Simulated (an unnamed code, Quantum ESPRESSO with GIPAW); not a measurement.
**Solid-state NMR of KHCO2 by GIPAW**

Aim: the magnetic shielding tensor of every site in KHCO2 and the field gradients at its nuclei.

Main program and level: Quantum ESPRESSO with GIPAW 8.0dev (patched build); DFT, PBEsol, plane-wave PAW (pslibrary 1.0.0 recipes), scalar-relativistic, GIPAW; a patched development version of the program.

## 1. The structure

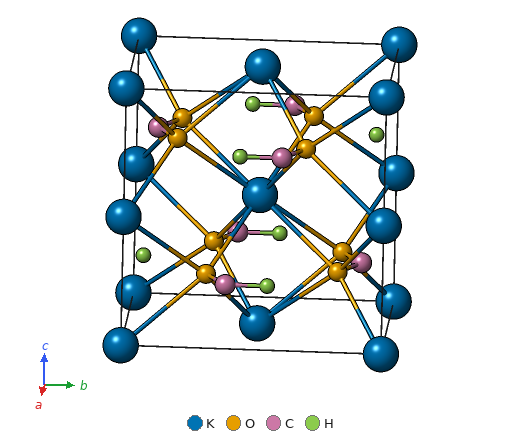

The cell as given, slightly off an axis (potassium blue, oxygen orange, carbon pink, hydrogen green). This picture shows the conventional cell, with its axes. Bonds to atoms that aren't drawn are left out. Some periodic images of atoms are drawn too.

The cell is a computed entry of the Materials Project; it need not be the form that is stable at ambient conditions.

This structure had its atoms relaxed beforehand (DFT, PBEsol, plane-wave PAW, default files (PAW set soft_2), scalar-relativistic, the unnamed code), starting from the database entry, since shieldings follow bond lengths closely.

## 2. Self-consistent run

The shielding is a linear response of the occupied states, which this run provides. It is converged far beyond what an energy needs, since the response uses the wavefunctions themselves. No empty states are asked for: the response is solved without them. The mesh has a spacing of 0.35 Å⁻¹ at most. The PAW files were made with ld1.x from the pslibrary 1.0.0 recipes, with GIPAW reconstruction switched on.

The input, scf.in:

```
&control
  calculation = 'scf'
  prefix = 'x'
  outdir = './tmp/'
  pseudo_dir = './'
/
&system
  ibrav = 0
  nat = 10
  ntyp = 4
  ecutwfc = 55
  ecutrho = 330
  nbnd = 26
/
&electrons
  conv_thr = 1.0d-10
  mixing_beta = 0.7
  electron_maxstep = 100
/
ATOMIC_SPECIES
  K 39.098 K.pbesol-spn-kjpaw_psl.1.0.0-gipaw.UPF
  O 15.999 O.pbesol-n-kjpaw_psl.1.0.0-gipaw.UPF
  C 12.011 C.pbesol-n-kjpaw_psl.1.0.0-gipaw.UPF
  H 1.008 H.pbesol-kjpaw_psl.1.0.0-gipaw.UPF
CELL_PARAMETERS angstrom
  2.96559700 -3.47558300 0.00000000
  2.96559700 3.47558300 0.00000000
  0.00000000 0.00000000 7.05183000
ATOMIC_POSITIONS crystal
  K -0.00000000 0.00000000 0.00000000
  K -0.00000000 0.00000000 0.50000000
  O 0.87658360 0.50260485 0.25000000
  O 0.50260485 0.87658360 0.75000000
  O 0.12341640 0.49739515 0.75000000
  O 0.49739515 0.12341640 0.25000000
  C 0.39600516 0.60399484 0.75000000
  C 0.60399484 0.39600516 0.25000000
  H 0.55738498 0.44261502 0.75000000
  H 0.44261502 0.55738498 0.25000000
K_POINTS automatic
  4 4 3 0 0 0
```

Started as:

```sh
$ mpirun -np 4 pw.x -nk 4 -in scf.in > scf.out
```

Log:

```text
using ibrav=0 with symmetry is DISCOURAGED, use correct ibrav instead

     bravais-lattice index     =            0
     lattice parameter (alat)  =       8.6339  a.u.
     unit-cell volume          =     980.9982 (a.u.)^3
     number of atoms/cell      =           10
     number of atomic types    =            4
     number of electrons       =        52.00
     number of Kohn-Sham states=           26
     kinetic-energy cutoff     =      55.0000  Ry
     charge density cutoff     =     330.0000  Ry
     scf convergence threshold =      1.0E-10
     mixing beta               =       0.7000
     number of iterations used =            8  plain     mixing
     Exchange-correlation= SLA-PW-PSX-PSC
                           (   1   4  10   8   0   0   0)
[...]
K                 9.00    39.09800     K ( 1.00)
     O                 6.00    15.99900     O ( 1.00)
     C                 4.00    12.01100     C ( 1.00)
     H                 1.00     1.00800     H ( 1.00)

      8 Sym. Ops., with inversion, found ( 4 have fractional translation)
[...]
number of k points=    14
[...]
Dense  grid:    99225 G-vectors     FFT dimensions: (  50,  50,  80)

     Smooth grid:    54099 G-vectors     FFT dimensions: (  45,  45,  64)

     Check: negative core charge=   -0.000006

     Initial potential from superposition of free atoms

     starting charge      51.9628, renormalised to      52.0000
     Starting wfcs are   42 randomized atomic wfcs

     Self-consistent Calculation

     iteration #  1     ecut=    55.00 Ry     beta= 0.70
     Davidson diagonalization with overlap
     ethr =  1.00E-02,  avg # of iterations =  2.0

     total energy              =    -425.49953687 Ry
     estimated scf accuracy    <       1.37897626 Ry

     iteration #  2     ecut=    55.00 Ry     beta= 0.70
     Davidson diagonalization with overlap
     ethr =  2.65E-03,  avg # of iterations =  6.6

     total energy              =    -426.11219813 Ry
     estimated scf accuracy    <       1.21229964 Ry

     iteration #  3     ecut=    55.00 Ry     beta= 0.70
     Davidson diagonalization with overlap
     ethr =  2.33E-03,  avg # of iterations =  2.0

     total energy              =    -425.99736971 Ry
     estimated scf accuracy    <       0.26347745 Ry

[...]
total energy              =    -426.30275746 Ry
[...]
iteration # 36     ecut=    55.00 Ry     beta= 0.70
     Davidson diagonalization with overlap
     ethr =  7.81E-13,  avg # of iterations =  1.7

     total energy              =    -426.30275746 Ry
     estimated scf accuracy    <          1.8E-09 Ry

     iteration # 37     ecut=    55.00 Ry     beta= 0.70
     Davidson diagonalization with overlap
     ethr =  7.81E-13,  avg # of iterations =  6.5

     End of self-consistent calculation
     [one-electron energies left out]

!    total energy              =    -426.30275746 Ry
     total all-electron energy =     -3159.860917 Ry
     estimated scf accuracy    <          6.1E-12 Ry

     The total energy is the sum of the following terms:
     one-electron contribution =    -130.18879962 Ry
     hartree contribution      =      87.42392767 Ry
     xc contribution           =     -62.25394667 Ry
     ewald contribution        =    -164.98010735 Ry
     one-center paw contrib.   =    -156.30383148 Ry

     convergence has been achieved in  37 iterations
[...]
JOB DONE.
```

Run time: 69 s. Hardware: 4 MPI ranks of Arm Neoverse V2, shared host; peak memory 0.84 GiB.

It converged in 37 cycles to an estimated accuracy of 6e-12 Ry, on 14 irreducible k-points.

## 3. Shieldings

The job finds the current that a weak uniform field induces (applied as a long wave, q_gipaw) and the field that this current makes at each nucleus. On atoms with p or d valence electrons much of the paramagnetic part arises close to the nucleus, where the PAW partial waves rebuild the true states. pawproj makes the reconstruction use the PAW data sets' own projectors.

The input, nmr.in:

```
&inputgipaw
  job = 'nmr'
  prefix = 'x'
  tmp_dir = './tmp/'
  restart_mode = 'from_scratch'
  verbosity = 'low'
  q_gipaw = 0.01
  spline_ps = .true.
  conv_threshold = 1.0d-14
  use_nmr_macroscopic_shape = .false.
  pawproj(1) = .true.
  pawproj(2) = .true.
  pawproj(3) = .true.
  pawproj(4) = .true.
/
```

Started as:

```sh
$ mpirun -np 4 gipaw.x -in nmr.in > nmr.out
```

Log:

```text
[banner, memory and clock lines left out]
[a note of our patched build left out]

     Parallelizing q-star over 1 images

     IMPORTANT: XC functional enforced from input :
     Exchange-correlation= PBESOL
                           (   1   4  10   8   0   0   0)
     Any further DFT definition will be discarded
     Please, verify this is what you really want

     Check: negative core charge=   -0.000006
[...]
projs nearly linearly dependent: l=0  n1,n2= 1, 2  s=  0.99583929
[...]
projs nearly linearly dependent: l=0  n1,n2= 1, 2  s=  0.99970544
[...]
alpha_pv=     55.3228 eV

     spline_ps is .false., expect some extrapolation errors

     q-space interpolation up to    66.00 Rydberg

     GIPAW job: nmr
     NMR macroscopic correction: no
[...]
Computing the magnetic susceptibility     isolve=0    ethr=  0.1000E-13
     Starting from scratch
     k-point #    1 of    14      pool #  1    cpu time:       1.0
[...]
End of magnetic susceptibility calculation

     f-sum rule (1st term):
           -51.2906          0.0000          0.0000
            -0.0000        -51.2147          0.0000
             0.0000          0.0000        -51.3104

     f-sum rule (2nd term):
            -0.8633         -0.0000          0.0000
             0.0000         -0.9398          0.0000
             0.0000          0.0000         -0.8422

     f-sum rule (should be   -52.1490):
           -52.1539          0.0000          0.0000
            -0.0000        -52.1545          0.0000
             0.0000          0.0000        -52.1526

[... susceptibilities left out ...]
     Contributions to the NMR chemical shifts: -------------------------------

     Macroscopic shape contribution in ppm:                    0.00
             0.0000          0.0000          0.0000
             0.0000          0.0000          0.0000
             0.0000          0.0000          0.0000

     Core contribution in ppm:

     Atom  1  K   pos: (  0.000000  0.000000  0.000000)  core sigma:        1192.38
     Atom  2  K   pos: (  0.000000  0.000000  0.771728)  core sigma:        1192.38
     Atom  3  O   pos: (  0.895217 -0.284490  0.385864)  core sigma:         270.50
     Atom  4  O   pos: (  0.895217  0.284490  1.157592)  core sigma:         270.50
     Atom  5  O   pos: (  0.402962  0.284490  1.157592)  core sigma:         270.50
     Atom  6  O   pos: (  0.402962 -0.284490  0.385864)  core sigma:         270.50
     Atom  7  C   pos: (  0.649090  0.158220  1.157592)  core sigma:         199.99
     Atom  8  C   pos: (  0.649090 -0.158220  0.385864)  core sigma:         199.99
     Atom  9  H   pos: (  0.649090 -0.087307  1.157592)  core sigma:           0.00
     Atom 10  H   pos: (  0.649090  0.087307  0.385864)  core sigma:           0.00

     Bare contribution in ppm:

     Atom  1  K   pos: (  0.000000  0.000000  0.000000)  bare sigma:         123.47
[...]
Atom  2  K   pos: (  0.000000  0.000000  0.771728)  bare sigma:         123.47
[...]
Atom  3  O   pos: (  0.895217 -0.284490  0.385864)  bare sigma:         -21.12
[...]
Atom  4  O   pos: (  0.895217  0.284490  1.157592)  bare sigma:         -21.12
[...]
Atom  5  O   pos: (  0.402962  0.284490  1.157592)  bare sigma:         -21.12
[...]
Atom  6  O   pos: (  0.402962 -0.284490  0.385864)  bare sigma:         -21.12
[...]
Atom  7  C   pos: (  0.649090  0.158220  1.157592)  bare sigma:         -85.72
[...]
Atom  8  C   pos: (  0.649090 -0.158220  0.385864)  bare sigma:         -85.72
[...]
Atom  9  H   pos: (  0.649090 -0.087307  1.157592)  bare sigma:          13.40
[...]
Atom 10  H   pos: (  0.649090  0.087307  0.385864)  bare sigma:          13.40
[...]
Diamagnetic contribution in ppm:

     Atom  1  K   pos: (  0.000000  0.000000  0.000000)  dia sigma:          -3.52
[...]
Atom  2  K   pos: (  0.000000  0.000000  0.771728)  dia sigma:          -3.52
[...]
Atom  3  O   pos: (  0.895217 -0.284490  0.385864)  dia sigma:          17.52
[...]
Atom  4  O   pos: (  0.895217  0.284490  1.157592)  dia sigma:          17.52
[...]
Atom  5  O   pos: (  0.402962  0.284490  1.157592)  dia sigma:          17.52
[...]
Atom  6  O   pos: (  0.402962 -0.284490  0.385864)  dia sigma:          17.52
[...]
Atom  7  C   pos: (  0.649090  0.158220  1.157592)  dia sigma:           4.44
[...]
Atom  8  C   pos: (  0.649090 -0.158220  0.385864)  dia sigma:           4.44
[...]
Atom  9  H   pos: (  0.649090 -0.087307  1.157592)  dia sigma:           1.08
[...]
Atom 10  H   pos: (  0.649090  0.087307  0.385864)  dia sigma:           1.08
[...]
Paramagnetic contribution in ppm:

     Atom  1  K   pos: (  0.000000  0.000000  0.000000)  para sigma:        -216.31
[...]
Atom  2  K   pos: (  0.000000  0.000000  0.771728)  para sigma:        -216.31
[...]
Atom  3  O   pos: (  0.895217 -0.284490  0.385864)  para sigma:        -106.94
[...]
Atom  4  O   pos: (  0.895217  0.284490  1.157592)  para sigma:        -106.94
[...]
Atom  5  O   pos: (  0.402962  0.284490  1.157592)  para sigma:        -106.94
[...]
Atom  6  O   pos: (  0.402962 -0.284490  0.385864)  para sigma:        -106.94
[...]
Atom  7  C   pos: (  0.649090  0.158220  1.157592)  para sigma:         -99.30
[...]
Atom  8  C   pos: (  0.649090 -0.158220  0.385864)  para sigma:         -99.30
[...]
Atom  9  H   pos: (  0.649090 -0.087307  1.157592)  para sigma:           0.00
[...]
Atom 10  H   pos: (  0.649090  0.087307  0.385864)  para sigma:           0.00
[...]
Paramagnetic US occ-occ contribution in ppm:

     Atom  1  K   pos: (  0.000000  0.000000  0.000000)  para_oo sigma:          -0.23
[...]
Atom  2  K   pos: (  0.000000  0.000000  0.771728)  para_oo sigma:          -0.23
[...]
Atom  3  O   pos: (  0.895217 -0.284490  0.385864)  para_oo sigma:          -1.59
[...]
Atom  4  O   pos: (  0.895217  0.284490  1.157592)  para_oo sigma:          -1.59
[...]
Atom  5  O   pos: (  0.402962  0.284490  1.157592)  para_oo sigma:          -1.59
[...]
Atom  6  O   pos: (  0.402962 -0.284490  0.385864)  para_oo sigma:          -1.59
[...]
Atom  7  C   pos: (  0.649090  0.158220  1.157592)  para_oo sigma:          -0.50
[...]
Atom  8  C   pos: (  0.649090 -0.158220  0.385864)  para_oo sigma:          -0.50
[...]
Atom  9  H   pos: (  0.649090 -0.087307  1.157592)  para_oo sigma:           0.00
[...]
Atom 10  H   pos: (  0.649090  0.087307  0.385864)  para_oo sigma:           0.00
[...]
Paramagnetic US L_R Q_R contribution in ppm:

     Atom  1  K   pos: (  0.000000  0.000000  0.000000)  para_lq sigma:         106.50
[...]
Atom  2  K   pos: (  0.000000  0.000000  0.771728)  para_lq sigma:         106.50
[...]
Atom  3  O   pos: (  0.895217 -0.284490  0.385864)  para_lq sigma:        -221.37
[...]
Atom  4  O   pos: (  0.895217  0.284490  1.157592)  para_lq sigma:        -221.37
[...]
Atom  5  O   pos: (  0.402962  0.284490  1.157592)  para_lq sigma:        -221.37
[...]
Atom  6  O   pos: (  0.402962 -0.284490  0.385864)  para_lq sigma:        -221.37
[...]
Atom  7  C   pos: (  0.649090  0.158220  1.157592)  para_lq sigma:         -29.25
[...]
Atom  8  C   pos: (  0.649090 -0.158220  0.385864)  para_lq sigma:         -29.25
[...]
Atom  9  H   pos: (  0.649090 -0.087307  1.157592)  para_lq sigma:           0.00
[...]
Atom 10  H   pos: (  0.649090  0.087307  0.385864)  para_lq sigma:           0.00
[...]
Total NMR chemical shifts in ppm: ---------------------------------------
     (adopting the Simpson convention for anisotropy and asymmetry)-----------

     Atom  1  K   pos: (  0.000000  0.000000  0.000000)  Total sigma:        1202.29
          1195.8887         -0.0000          0.0000
             0.0000       1196.6983        -20.3959
             0.0000          8.6562       1214.2880

     K       1    anisotropy:     20.66    eta:    0.0704
[...]
Atom  2  K   pos: (  0.000000  0.000000  0.771728)  Total sigma:        1202.29
[... its tensor is left out ...]
     Atom  3  O   pos: (  0.895217 -0.284490  0.385864)  Total sigma:         -63.00
          -251.8319        -97.0664         -0.0000
           -49.8614       -133.1398          0.0000
            -0.0000         -0.0000        195.9801

     O       3    anisotropy:    388.47    eta:    0.7293
[...]
Atom  4  O   pos: (  0.895217  0.284490  1.157592)  Total sigma:         -63.00
[... its tensor is left out ...]
     Atom  5  O   pos: (  0.402962  0.284490  1.157592)  Total sigma:         -63.00
[... its tensor is left out ...]
     Atom  6  O   pos: (  0.402962 -0.284490  0.385864)  Total sigma:         -63.00
[... its tensor is left out ...]
     Atom  7  C   pos: (  0.649090  0.158220  1.157592)  Total sigma:         -10.33
            -4.1268         -0.0000         -0.0000
            -0.0000        -87.8899          0.0000
            -0.0000          0.0000         61.0154

     C       7    anisotropy:   -116.33    eta:    0.8399
[...]
Atom  8  C   pos: (  0.649090 -0.158220  0.385864)  Total sigma:         -10.33
[... its tensor is left out ...]
     Atom  9  H   pos: (  0.649090 -0.087307  1.157592)  Total sigma:          14.48
            16.1812          0.0000         -0.0000
             0.0000         18.5579          0.0000
            -0.0000          0.0000          8.7080

     H       9    anisotropy:     -8.66    eta:    0.4116
[...]
Atom 10  H   pos: (  0.649090  0.087307  0.385864)  Total sigma:          14.48
[... its tensor is left out ...]
```

The job ended after 6.8 min (4 MPI ranks; peak memory 0.52 GiB).

The f-sum rule is met to 0.0055 of 52.1 (0.01 %). Converged shieldings require that this miss be small, but a small miss does not prove them.

From the symmetric part of each tensor, with principal values σ11 ≤ σ22 ≤ σ33: σ_iso is their mean, the span is σ33 − σ11 and the skew 3(σ_iso − σ22)/span. (gipaw.x prints an anisotropy in another convention.)

| site | atom no. | atoms in cell | σ_iso (ppm) | span (ppm) | skew |
| --- | --- | --- | --- | --- | --- |
| K | 1 | 2 | 1202.3 | 21.1 | 0.91 |
| O | 3 | 4 | -63.0 | 482.9 | 0.22 |
| C | 7 | 2 | -10.3 | 148.9 | -0.13 |
| H | 9 | 2 | 14.48 | 9.85 | -0.52 |

The macroscopic shape term is switched off. For a spherical sample the valence susceptibility of this run would add about 7 ppm to every site, a rough estimate, since the susceptibility converges slowly and lacks part of the PAW terms. Differences within the crystal don't depend on it, but shieldings of different compounds can't be compared to better than a few ppm without it.

In this run the largest span is that of O (site symmetry m), with principal values -286.9, -98.0 and 196.0 ppm. On H the most shielded direction lies along its short bond to C.

How the isotropic values are made up (ppm). The core part is that of the free atom's core; bare is the current of the smooth valence states; the last two are what the PAW spheres add to the diamagnetic and the paramagnetic current:

| site | core | bare | reconstruction, dia | reconstruction, para |
| --- | --- | --- | --- | --- |
| K | 1192.4 | 123.5 | -3.5 | -110.0 |
| O | 270.5 | -21.1 | 17.5 | -329.9 |
| C | 200.0 | -85.7 | 4.4 | -129.0 |
| H | 0.0 | 13.4 | 1.1 | 0.0 |

(Continued in part 2 of 2.)

[Banner, clock, file and message-heading lines were taken out of the pw.x and gipaw.x logs.]

[Logs are printed without paths, hosts, clocks, repeated set-up lines and the standing remarks that a program may print on its own settings, such as how far it seeks lower states.]

[Hosts, paths, dates, database ids (printed as entryN), source tags and the programs' standing remarks are cut or masked in the printed files.]

[Where no reference line passes its bar on scatter, no shift is given, so a measured shift of this compound may stand uncompared.]
